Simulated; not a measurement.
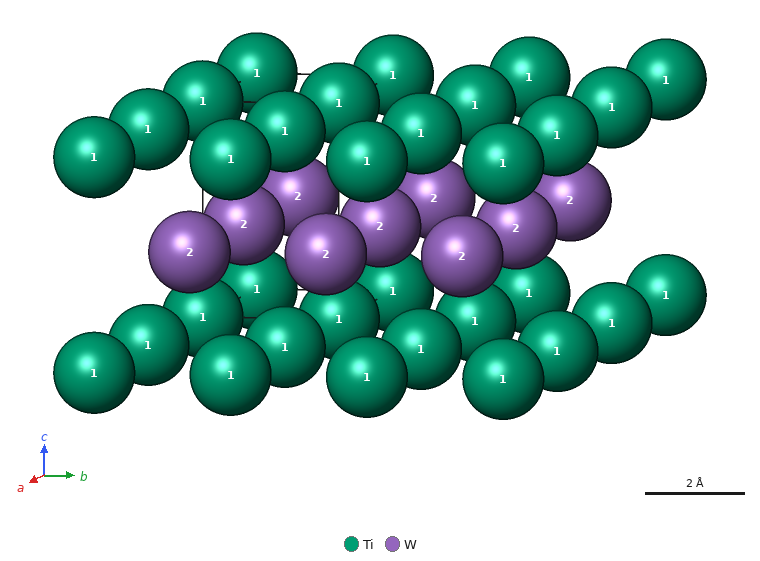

*The structure (spheres-only view of the cell of the calculation, repeated 3 × 3 × 1, seen slightly off an axis; atoms are numbered from 1 in the order of the input). An atom can appear more than once, as a periodic image.*

## TiW: single-point calculation

- system: TiW (Cmmm, 2 atoms in the cell)
- method: DFT, PBEsol, plane waves, PAW, no spin polarisation

The structure derives from a Materials Project entry. Figures and captions count atoms from 1; the log counts them from 0 in places.

Input
```yaml
crystal:
  lattice:
    - [1.5937255717, -2.2546348362, 0.0]
    - [1.5937255717, 2.2546348362, 0.0]
    - [0.0, 0.0, 4.4681177881]
  atoms:
    - { symbol: Ti, position: [0.0, 0.0, 0.0] }
    - { symbol: W, position: [0.5, 0.5, 0.5] }
basis:
  ecutwfc: 420
  ecutrho_ratio: 4
kpoints:
  mp_grid: { grid: [14, 14, 8], shift: [0.5, 0.5, 0.5] }
hamiltonian:
  xc: pbesol
scf:
  occupations: { method: gaussian, width: 0.05 }
  mixing: { algorithm: anderson, beta: 0.2 }
output:
  forces: true
  stress: true
```

Launched with:
```bash
dft run input.yaml --threads 4 --pin off --max-ram 9216MiB --backend cpu --events-out ev --progress --plain --runs-dir out
```

Log
```
Engine: dft, aarch64-unknown-linux-gnu
Pseudopotentials: kind: paw
Pseudopotential: Ti, paw, valence charge 12, recommended cutoff 420 eV (normal), Ti.paw
Pseudopotential: W, paw, valence charge 14, recommended cutoff 420 eV (normal), W.paw
Functional definition: PBEsol
  exchange = pbesol_x
  correlation = pbesol_c
Crystal: 2 atoms, lattice volume = 32.110 Å³
Basis set: ecut = 420 eV, 633 PW (Γ), exchange–correlation on 40×40×60 points (8 copies of the dense FFT grid, shifted against one another)
Bands: 17, of which v1, the nominal top of the filled ones, is band 13 counted from 1 (12 counted from 0)
Symmetry: 8 space group operations
Space group: Cmmm (ITA 65), of the structure as read, at distance tolerance 3.2e-5 Å
k-points: 224 of 1568
Non-local potential: Ti, projectors of the file, l = 0: 3, l = 1: 2, l = 2: 3, l = 3: 1
Non-local potential: W, projectors of the file, l = 0: 3, l = 1: 2, l = 2: 2, l = 3: 1
PAW form: soft (Blöchl's): semilocal exchange-correlation on the pseudo side does not see the compensation charge
PAW frozen core: Ti, regenerated for the run's functional, and the local potential with it (the file was generated under x = pbe(κ = 0.804, μ = 0.2195149727645171), c = pbe(β = 0.06672455060314922))
PAW frozen core: W, regenerated for the run's functional, and the local potential with it (the file was generated under x = pbe(κ = 0.804, μ = 0.2195149727645171), c = pbe(β = 0.06672455060314922))
PAW one-centre angular grid: Ti, 590 points (default); XC on 64 Gauss nodes
PAW one-centre angular grid: W, 590 points (default); XC on 64 Gauss nodes
Initial density: superposition of atomic densities (neutral atoms: chi_scale 0, normalization atom), corrected by the library's trained network
Initial wavefunctions: pseudopotential atomic-orbital guess
Functional: x = pbesol(κ = 0.804, μ = 0.12345679012345678), c = pbesol(β = 0.046)
SCF iter   1: F=—  HF=-12730.511799 eV  |F-HF|=—  |Δ(HF+E_count)|=         —  Δρ=1.36e-2  dr2=1.31e-1  ethr=1.77e-3  ⟨swp⟩=4.8  Hψ=15719  notcnv=0
preconditioner: auto → none  [metal: Δε(μ)=0.010 eV  Ē_g=4.409 eV  σ=0.050 eV  W_gap=0.11  n_scr=6 (ndim 8)  ℏωp=20.7 eV  f_vac=0.000  D(μ)=2.63/eV (n_scr^D=30)  sad-step TF]
SCF iter   2: F=—  HF=-12730.502095 eV  |F-HF|=—  |Δ(HF+E_count)|=   9.70e-3  Δρ=6.69e-3  dr2=2.81e-2  ethr=5.05e-4  ⟨swp⟩=2.0  Hψ=6391  notcnv=0  defer=32  κ⁻¹=1.0e0(r=1)
SCF iter   3: F=—  HF=-12730.498991 eV  |F-HF|=—  |Δ(HF+E_count)|=   3.10e-3  Δρ=2.65e-3  dr2=1.65e-3  ethr=1.08e-4  ⟨swp⟩=2.0  Hψ=4849  notcnv=0  defer=32  κ⁻¹=7.6e-4(r=2)
SCF iter   4: F=—  HF=-12730.498602 eV  |F-HF|=—  |Δ(HF+E_count)|=   3.88e-4  Δρ=8.02e-4  dr2=9.10e-5  ethr=6.35e-6  ⟨swp⟩=3.0  Hψ=7304  notcnv=0  defer=32  κ⁻¹=4.2e-6(r=3)
SCF iter   5: F=—  HF=-12730.498628 eV  |F-HF|=—  |Δ(HF+E_count)|=   2.52e-5  Δρ=4.86e-4  dr2=4.29e-5  ethr=3.50e-7  ⟨swp⟩=2.1  Hψ=5058  notcnv=0  defer=32  κ⁻¹=2.3e-6(r=4)
SCF iter   6: F=—  HF=-12730.498635 eV  |F-HF|=—  |Δ(HF+E_count)|=   7.21e-6  Δρ=1.32e-4  dr2=3.08e-6  ethr=1.65e-7  ⟨swp⟩=2.1  Hψ=6123  notcnv=0  defer=32  κ⁻¹=2.0e-6(r=5)
SCF iter   7: F=—  HF=-12730.498636 eV  |F-HF|=—  |Δ(HF+E_count)|=   7.97e-7  Δρ=3.01e-5  dr2=2.38e-7  ethr=1.18e-8  ⟨swp⟩=2.6  Hψ=5743  notcnv=0  defer=32  κ⁻¹=1.3e-8(r=6)
SCF iter   8: F=—  HF=-12730.498636 eV  |F-HF|=—  |Δ(HF+E_count)|=   2.48e-8  Δρ=1.72e-5  dr2=1.09e-7  ethr=3.85e-10  ⟨swp⟩=4.0  Hψ=11630  notcnv=0  κ⁻¹=2.1e-9(r=7)
SCF iter   9: F=-12730.498636 eV  HF=-12730.498636 eV  |F-HF|=3.49e-9  |Δ(HF+E_count)|=   2.39e-8  Δρ=3.59e-6  dr2=4.26e-9  ethr=3.85e-10  ⟨swp⟩=3.6  Hψ=10796  notcnv=0
SCF 1 converged in 9 iterations: F = -12730.498636 eV  dr2 = 4.26e-9
  greatest PAW one-centre occupation: 1.000 electrons in one spin orbital (limit 2), on the W atom at site 1 (counted from 0), in its partial waves of l = 0
SCF converged after 9 iterations
Stability not checked: this state was not tested for a lower state beside it, because the mixer in use, unlike msr1, does not test its closes by its own steps (another_mixer; see scf.mixing.algorithm and scf.lower_state_search)
Free energy (F): -12730.498636 eV
Harris-Foulkes:  -12730.498636 eV  (|F-HF|=3.49e-9)
Internal energy: -12730.495501 eV  (E = F + TS)
E sigma→0 (E₀):  -12730.497068 eV
Entropy (-TS):   -0.003135 eV (-1.567 meV/atom)
Fermi energy:    17.795822 eV
--- Per-component energies (eV) ---
  E_band       = -236.559688
  E_kinetic    = 722.795127
  E_local      = -1391.536603  (includes V_loc(G=0)·N_el)
  E_nonlocal   = 13.018383
  E_hartree    = 538.544181
  E_xc         = -361.894155
  E_vxc        = -360.183748  (∫ρ·V_xc dr)
  E_paw        = -9458.664261  (= ΣΔE_a)
  E_vpaw       = -297.740463  (= ΣTr[D̂ρ^β])
  E_aug_tail   = 0.000052  (compensation charges beyond the density's cutoff)
  E_ewald      = -2793.119403
  E_core_change = 0.361176  (= ΣΔE_core)
  E_smearing   = -0.003135  (= −TS)
  E_closure    = 0.000000  (closes the sum)
  Σ components = -12730.498636   (vs F -12730.498636, Δ=0.00e0)
--- Forces (eV/Å), atoms counted from 1 ---
  atom   1  Ti    -0.00000000     0.00000000     0.00000000
  atom   2  W      0.00000000     0.00000000     0.00000000
  max |Σ_I F_I| component: 1.97e-31 eV/Å
--- Stress (GPa, compression-positive) ---
       -5.943947       0.000000       0.000000
        0.000000      -4.325243       0.000000
        0.000000       0.000000      -5.157471
  P = ⅓ Tr σ = -5.1422 GPa (-51.422 kbar)
```

Summary

```tsv
quantity	value
outcome	converged
space group (tolerance 0.01 Å)	Cmmm (65)
electrons treated	26
free energy	−12730.4986 eV
Fermi energy	17.796 eV
pressure	−5.14 GPa
largest force (length of the vector)	under 0.001 eV/Å
hardware	4 threads of Arm Neoverse V1, 24 GiB of memory available, shared host
wall time	2.4 s (CPU time 8.6 s)
peak memory	0.41 GiB
```

Settings chosen away from the usual ones: kpoints.mp_grid.shift = [0.5, 0.5, 0.5], scf.mixing.algorithm = "anderson", scf.mixing.beta = 0.2. Spin–orbit coupling is left out, which matters for W. The cell is under a tension of 5.1 GPa at this level, so it is not at its equilibrium volume.
